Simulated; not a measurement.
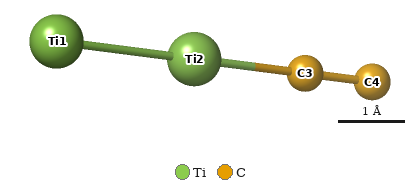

**Figure 1.** The starting structure (ball-and-stick view, seen at a tilt; atoms are numbered from 1 in the order of the input). Sticks mark near contacts. Bond lengths as drawn: C–C 1.21 Å, C–Ti 2.00 Å and Ti–Ti 2.48 Å.

**Geometry relaxation of C2Ti2**

System: C2Ti2.
Method: RKS PBE0-D4/def2-SVP.

The geometry: GFN1-xTB start. Figures and captions count atoms from 1; the log counts them from 0 in places.

**What the program printed**
```
Functional definition: PBE0
  name "PBE0"
  cite "Adamo & Barone, J. Chem. Phys. 110, 6158 (1999) doi:10.1063/1.478522"
  cite "Perdew, Burke & Ernzerhof, Phys. Rev. Lett. 77, 3865 (1996) doi:10.1103/PhysRevLett.77.3865"
  parent pbe
  parameter a = 0.25
  parameter kappa = 0.804
  parameter beta = 0.06672455060314922
  exchange = (1 - a)*pbe_x(kappa = kappa, mu = beta*pi^2/3) + a*exact_x
  correlation = pbe_c(beta = beta)
these checks for a lower state are left out or cut short: starts
1125 factors; integrals over basis functions are off by at most 2.3e-4 eV
mean field evaluation 1: about -48251.2754 eV, gradient 7.6e1 eV
mean field evaluation 2: about -47156.9798 eV, gradient 4.0e2 eV
mean field evaluation 4: about -47711.1315 eV, gradient 3.9e2 eV
mean field evaluation 8: about -48272.0902 eV, gradient 9.6e-1 eV
mean field -48272.13938082 eV, -1773.9684022137 hartree, gradient 2.4e-5 eV, S^2 0.000000; 0 other end points of the search recorded, 0 dependent functions left out
the calculation of the forces begins
reference -48272.13942283 eV, -1773.9684037579 hartree; 28, 28 occupied and 62, 62 virtual orbitals, 1125 factors
relax step   1: F+E_penalty+E_count = -48272.22805074 eV  Δ(F+E_penalty+E_count) = +0.000e0 eV  max|allowed force component| = 8.734e0 eV/Å  Δτ_max = 0.0000 Å  (107 SCF iters, accepted)
these checks for a lower state are left out or cut short: starts, cluster_reference, orbital_swaps, neighbouring_geometries, increment
1125 factors; integrals over basis functions are off by at most 2.2e-4 eV
mean field evaluation 16: about -48273.0439 eV, gradient 5.9e-1 eV
mean field -48273.09766444 eV, -1774.0036184874 hartree, gradient 1.7e-5 eV, S^2 0.000000; 0 other end points of the search recorded, 0 dependent functions left out
the calculation of the forces begins
reference -48273.09770278 eV, -1774.0036198963 hartree; 28, 28 occupied and 62, 62 virtual orbitals, 1125 factors
relax step   2: F+E_penalty+E_count = -48273.18980014 eV  Δ(F+E_penalty+E_count) = -9.617e-1 eV  max|allowed force component| = 2.140e0 eV/Å  Δτ_max = 0.1950 Å  (58 SCF iters, accepted)
these checks for a lower state are left out or cut short: starts, cluster_reference, orbital_swaps, neighbouring_geometries, increment
1125 factors; integrals over basis functions are off by at most 4.3e-4 eV
mean field -48273.71230084 eV, -1774.0262059585 hartree, gradient 2.2e-5 eV, S^2 0.000000; 0 other end points of the search recorded, 0 dependent functions left out
the calculation of the forces begins
reference -48273.71233885 eV, -1774.0262073553 hartree; 28, 28 occupied and 62, 62 virtual orbitals, 1125 factors
relax step   3: F+E_penalty+E_count = -48273.80784702 eV  Δ(F+E_penalty+E_count) = -6.180e-1 eV  max|allowed force component| = 1.978e0 eV/Å  Δτ_max = 0.1928 Å  (53 SCF iters, accepted)
these checks for a lower state are left out or cut short: starts, cluster_reference, orbital_swaps, neighbouring_geometries, increment
1125 factors; integrals over basis functions are off by at most 5.0e-4 eV
mean field evaluation 32: about -48273.3904 eV, gradient 1.2e0 eV
mean field -48273.46651341 eV, -1774.0171734370 hartree, gradient 2.1e-5 eV, S^2 0.000000; 0 other end points of the search recorded, 0 dependent functions left out
the calculation of the forces begins
reference -48273.46655186 eV, -1774.0171748499 hartree; 28, 28 occupied and 62, 62 virtual orbitals, 1125 factors
relax step   4: F+E_penalty+E_count = -48273.56486552 eV  Δ(F+E_penalty+E_count) = +2.430e-1 eV  max|allowed force component| = 6.110e0 eV/Å  Δτ_max = 0.1927 Å  (50 SCF iters, rejected (line search))
these checks for a lower state are left out or cut short: starts, cluster_reference, orbital_swaps, neighbouring_geometries, increment
1125 factors; integrals over basis functions are off by at most 4.8e-4 eV
mean field -48273.87926575 eV, -1774.0323418057 hartree, gradient 3.3e-5 eV, S^2 0.000000; 0 other end points of the search recorded, 0 dependent functions left out
the calculation of the forces begins
reference -48273.87930407 eV, -1774.0323432140 hartree; 28, 28 occupied and 62, 62 virtual orbitals, 1125 factors
relax step   5: F+E_penalty+E_count = -48273.97649470 eV  Δ(F+E_penalty+E_count) = -1.686e-1 eV  max|allowed force component| = 2.109e-1 eV/Å  Δτ_max = 0.0963 Å  (47 SCF iters, accepted)
these checks for a lower state are left out or cut short: starts, cluster_reference, orbital_swaps, neighbouring_geometries, increment
1125 factors; integrals over basis functions are off by at most 4.7e-4 eV
mean field -48273.87948228 eV, -1774.0323497629 hartree, gradient 2.1e-5 eV, S^2 0.000000; 0 other end points of the search recorded, 0 dependent functions left out
the calculation of the forces begins
reference -48273.87952064 eV, -1774.0323511727 hartree; 28, 28 occupied and 62, 62 virtual orbitals, 1125 factors
relax step   6: F+E_penalty+E_count = -48273.97717739 eV  Δ(F+E_penalty+E_count) = -6.827e-4 eV  max|allowed force component| = 3.279e-1 eV/Å  Δτ_max = 0.0147 Å  (48 SCF iters, accepted)
these checks for a lower state are left out or cut short: starts, cluster_reference, orbital_swaps, neighbouring_geometries, increment
1125 factors; integrals over basis functions are off by at most 4.7e-4 eV
mean field -48273.88081814 eV, -1774.0323988550 hartree, gradient 1.6e-5 eV, S^2 0.000000; 0 other end points of the search recorded, 0 dependent functions left out
the calculation of the forces begins
reference -48273.88085648 eV, -1774.0324002641 hartree; 28, 28 occupied and 62, 62 virtual orbitals, 1125 factors
relax step   7: F+E_penalty+E_count = -48273.97834887 eV  Δ(F+E_penalty+E_count) = -1.171e-3 eV  max|allowed force component| = 1.020e-2 eV/Å  Δτ_max = 0.0061 Å  (39 SCF iters, accepted)
```

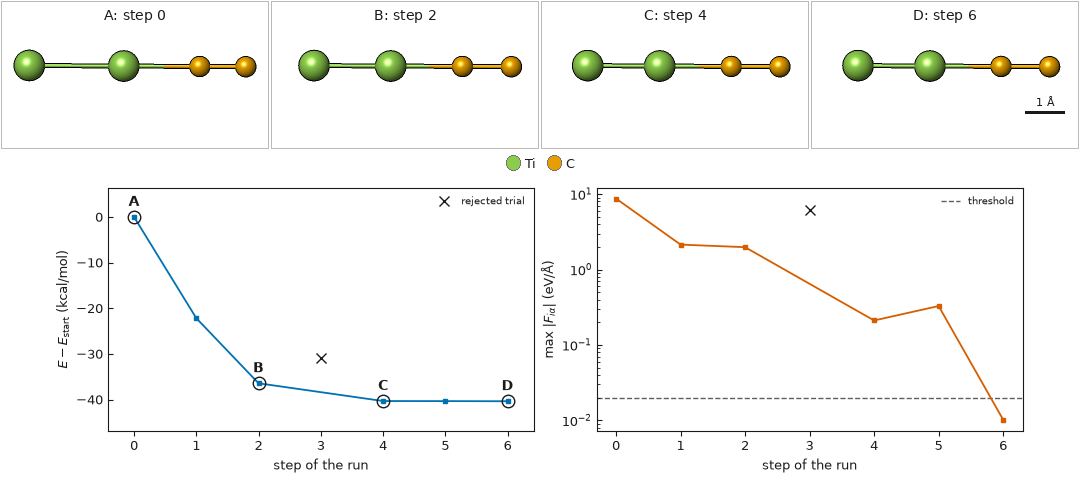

**Figure 2.** Frames of the relaxation (ball-and-stick view, seen at a tilt) above the curves, on which the letters mark them (the first geometry is step 0 here and step 1 in the log).

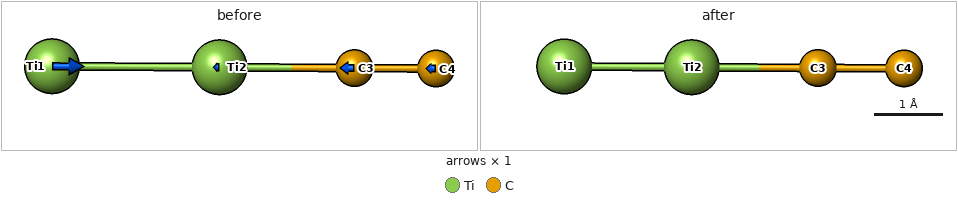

**Figure 3.** Before (left) and after (right) the relaxation, at one scale (ball-and-stick view, seen at a tilt). The blue arrows give the displacements, at true length. The energy falls by 40.4 kcal/mol in 6 geometry steps. The largest force component goes from 8.7 to 0.01 eV/Å. The line search rejected the trial step at point 3 (counted from 0) and went back. The atom that moves furthest after the best rigid fit is Ti1 (0.49 Å). Largest moves by element: Ti 0.49 Å, C 0.23 Å. Distances before and after: Ti1–Ti2 2.484 → 1.891 Å, Ti2–C3 2.001 → 1.873 Å, C3–C4 1.211 → 1.276 Å. (Atoms are counted from 1 in the order of the input.)

```
these checks for a lower state are left out or cut short: starts
1125 factors; integrals over basis functions are off by at most 4.7e-4 eV
mean field -48273.88081814 eV, -1774.0323988550 hartree, gradient 1.6e-5 eV, S^2 0.000000; 0 other end points of the search recorded, 0 dependent functions left out
the calculation of the forces begins
reference -48273.88085648 eV, -1774.0324002641 hartree; 28, 28 occupied and 62, 62 virtual orbitals, 1125 factors
Total energy: -48273.97838721 eV, -1774.0359844523 hartree
Atom 0 at    -1.023899     0.161816     2.464331 Å, force     0.000869    -0.000204    -0.002207 eV/Å
Atom 1 at    -0.299351     0.047461     0.721587 Å, force    -0.001019     0.000298     0.002547 eV/Å
Atom 2 at     0.417610    -0.065858    -1.004628 Å, force    -0.003994     0.000561     0.009859 eV/Å
Atom 3 at     0.905640    -0.143429    -2.181300 Å, force     0.004144    -0.000655    -0.010199 eV/Å
Dipole moment:    -0.998026     0.157836     2.402981 e Å
Checks for a lower state left out: starts
```

**Trajectory as extended XYZ (Å, eV, eV/Å), 7 frames, from step=1 to step=7**
```
4
Properties=species:S:1:pos:R:3:forces:R:3 step=1 energy=-48272.22805
Ti   -1.2126    0.1918    2.9187    1.0170  -0.1610  -2.4474
Ti   -0.2609    0.0410    0.6288    0.0003   0.0012  -0.0014
C     0.5053   -0.0794   -1.2157   -3.6244   0.5761   8.7337
C     0.9682   -0.1534   -2.3318    2.6071  -0.4162  -6.2849
4
Properties=species:S:1:pos:R:3:forces:R:3 step=2 energy=-48273.18980
Ti   -1.1379    0.1800    2.7390    0.8895  -0.1410  -2.1403
Ti   -0.2731    0.0430    0.6581   -0.2778   0.0451   0.6679
C     0.4606   -0.0724   -1.1083   -0.6692   0.1048   1.6108
C     0.9504   -0.1506   -2.2888    0.0574  -0.0089  -0.1384
4
Properties=species:S:1:pos:R:3:forces:R:3 step=3 energy=-48273.80785
Ti   -1.0641    0.1683    2.5613    0.8222  -0.1304  -1.9784
Ti   -0.2914    0.0459    0.7022   -0.5327   0.0852   1.2813
C     0.4314   -0.0679   -1.0380   -0.0082   0.0002   0.0189
C     0.9241   -0.1464   -2.2255   -0.2814   0.0450   0.6781
4
Properties=species:S:1:pos:R:3:forces:R:3 step=4 energy=-48273.56487 accepted=F
Ti   -0.9903    0.1566    2.3837   -2.4575   0.3887   5.9126
Ti   -0.3230    0.0510    0.7782    2.5398  -0.4016  -6.1103
C     0.4113   -0.0648   -0.9897    0.1898  -0.0306  -0.4580
C     0.9020   -0.1428   -2.1722   -0.2721   0.0434   0.6557
4
Properties=species:S:1:pos:R:3:forces:R:3 step=5 energy=-48273.97650
Ti   -1.0272    0.1624    2.4725    0.0513  -0.0083  -0.1235
Ti   -0.3015    0.0476    0.7265    0.0390  -0.0056  -0.0937
C     0.4197   -0.0661   -1.0098   -0.0027  -0.0001   0.0062
C     0.9090   -0.1440   -2.1891   -0.0876   0.0141   0.2109
4
Properties=species:S:1:pos:R:3:forces:R:3 step=6 energy=-48273.97718
Ti   -1.0224    0.1616    2.4607   -0.0041   0.0006   0.0098
Ti   -0.2978    0.0472    0.7178   -0.0461   0.0074   0.1110
C     0.4169   -0.0658   -1.0029   -0.0857   0.0136   0.2071
C     0.9033   -0.1430   -2.1756    0.1359  -0.0216  -0.3279
4
Properties=species:S:1:pos:R:3:forces:R:3 step=7 energy=-48273.97835
Ti   -1.0239    0.1618    2.4643    0.0009  -0.0002  -0.0022
Ti   -0.2994    0.0475    0.7216   -0.0010   0.0003   0.0025
C     0.4176   -0.0659   -1.0046   -0.0040   0.0006   0.0099
C     0.9056   -0.1434   -2.1813    0.0041  -0.0007  -0.0102
```

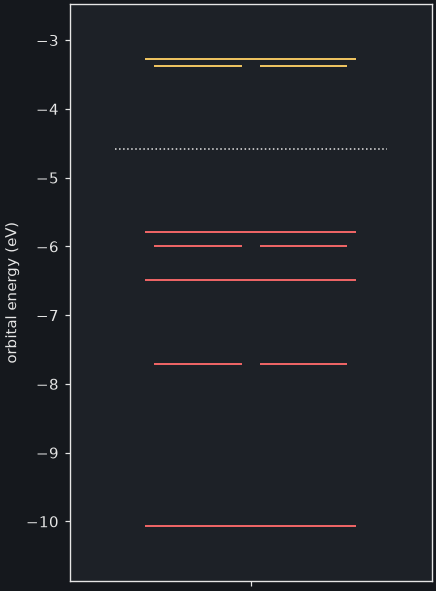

**Figure 4.** Orbital energies near the frontier; the dotted line parts filled from empty levels, and levels within 0.02 eV of each other stand side by side. Highest filled −5.79 eV, lowest empty −3.37 eV, 2.42 eV apart.

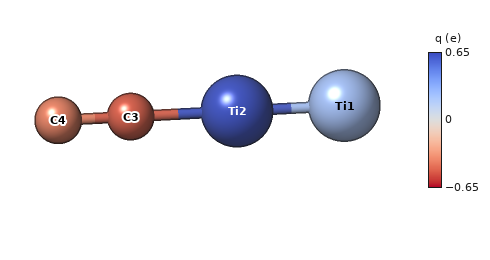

**Figure 5.** Mulliken charges, as the colour of each atom (ball-and-stick view, seen at a tilt; atoms are numbered from 1 in the order of the input; Mulliken charges depend strongly on the basis). By element: Ti +0.23 to +0.62 and C −0.47 to −0.37 e.

This output came from the following input.

**The input**
```yaml
crystal:
  periodic: [false, false, false]
  atoms:
    - {symbol: Ti, position_ang: [-1.212620, 0.191810, 2.918740]}
    - {symbol: Ti, position_ang: [-0.260890, 0.041020, 0.628810]}
    - {symbol: C, position_ang: [0.505270, -0.079440, -1.215720]}
    - {symbol: C, position_ang: [0.968240, -0.153400, -2.331840]}
basis:
  gaussian: {orbitals: def2-SVP}
hamiltonian: {xc: pbe0, dispersion: d4}
scf: {omitted_lower_state_checks: [starts]}
output: {orbitals: {seedname: orbitals}}
relax: {f_tol: 0.02, max_steps: 100}
```

Launch command:
```bash
dft run in.yaml --threads 4 --pin off --events-out ev --progress --plain --max-ram 3916MiB
```

**Key numbers**

| quantity | value |
| --- | --- |
| outcome | converged |
| total energy | −48273.9784 eV |
| mean-field energy | −48273.8809 eV |
| dispersion energy | −0.0975 eV |
| SCF solution under orbital rotations | stable |
| HOMO | −5.79 eV |
| LUMO | −3.37 eV |
| largest force (length of the vector) at the end | 0.011 eV/Å |
| dipole moment | 12.52 D |
| hardware | 4 threads of Intel Xeon, 15 GiB of memory available, shared host |
| wall time | 11 s (CPU time 39 s) |
| peak memory | 0.24 GiB |
